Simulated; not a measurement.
# Soft modes of Sb

Sb (space group Pm3̄m, No. 221); a = 3.059 Å. Frequencies computed with PBEsol from force constants that density-functional perturbation theory gave on 4 × 4 × 4 wavevectors (a plane-wave cutoff of 420 eV and 16 × 16 × 16 k-points), at the computed lattice constants.

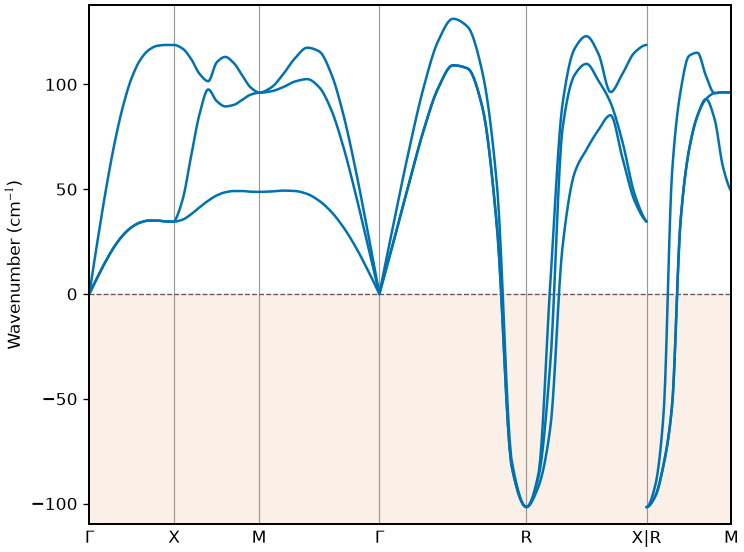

What lies below zero in the plot are imaginary frequencies. Three branches dip below zero; the softest mode has 102i cm⁻¹, at R. In the harmonic approximation the energy therefore falls when the atoms are displaced along that mode, so this structure of Sb isn't a minimum of the energy with PBEsol. Interpolated over the whole Brillouin zone, roughly 2 % of the modes are imaginary. Whether the structure survives at higher temperature isn't settled by this: that takes anharmonic calculations.

This is not the usual form of Sb, which has the space group R3̄m.

Measured cost: 2.5 min on 4 threads of Arm Neoverse V2, shared host (DFPT phonons, PBEsol, Sb, 1 atom, k-mesh 16×16×16, cutoff 420 eV, q-mesh 4×4×4).
